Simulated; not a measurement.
# Spin waves in SrFeO₃

SrFeO₃, cubic, space group Pm3̄m (No. 221); a = 3.829 Å. Magnons computed with PBEsol with a Hubbard term (U − J = 4.5 eV on Fe, a chosen value on which the result depends), from exchange couplings between the atomic moments.

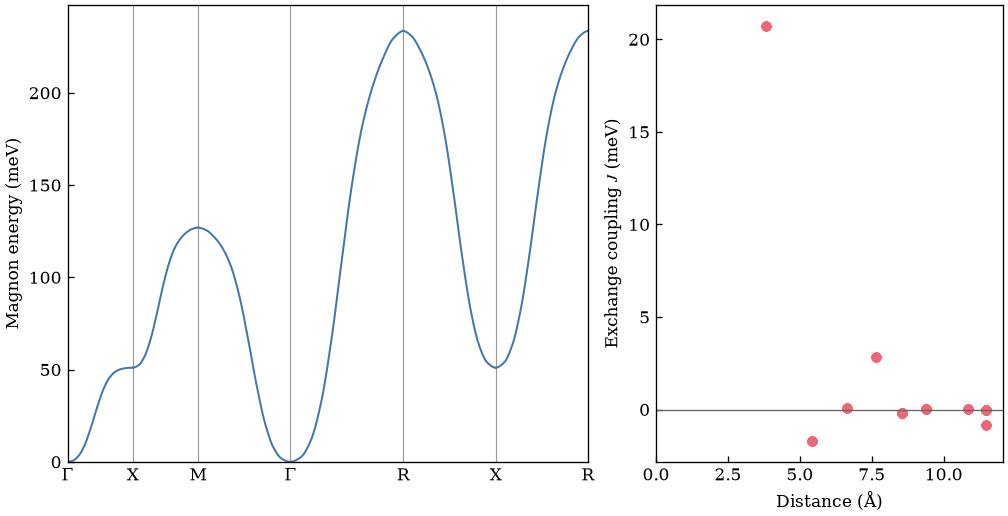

The order computed is ferromagnetic, with moments of 3.41 μB on Fe. It is the lowest of the few orders that were tried for this material, which needn't be the order found in nature. The one branch reaches up to 233.6 meV, at R. From Γ towards X the energy starts as the square of the wavevector, as it should in a ferromagnet. The right-hand panel shows the strongest couplings. The largest, 20.7 meV between Fe atoms 3.83 Å apart, favours parallel moments. Energies are minus the sum of J e·e′ over all pairs, each counted twice, with unit vectors e. The energy of a magnon is set by couplings divided by the moment that turns. Here that is 4.0 μB an atom, more than the 3.4 μB inside the region counted as the atom: part of the spin density lies outside it. Spin–orbit coupling, which would open a small gap at Γ, and the damping by electron–hole excitations are left out. In a metal that damping can wash out the upper part of the spectrum.

The run (SCF, exchange couplings and bands, from a saved state, PBEsol+U, spin-polarised, SrFeO3, 5 atoms, k-mesh 8×8×8, cutoff 420 eV) took 39 s on 4 threads of Arm Neoverse V2, shared host. The earlier runs whose files it reads are not counted.
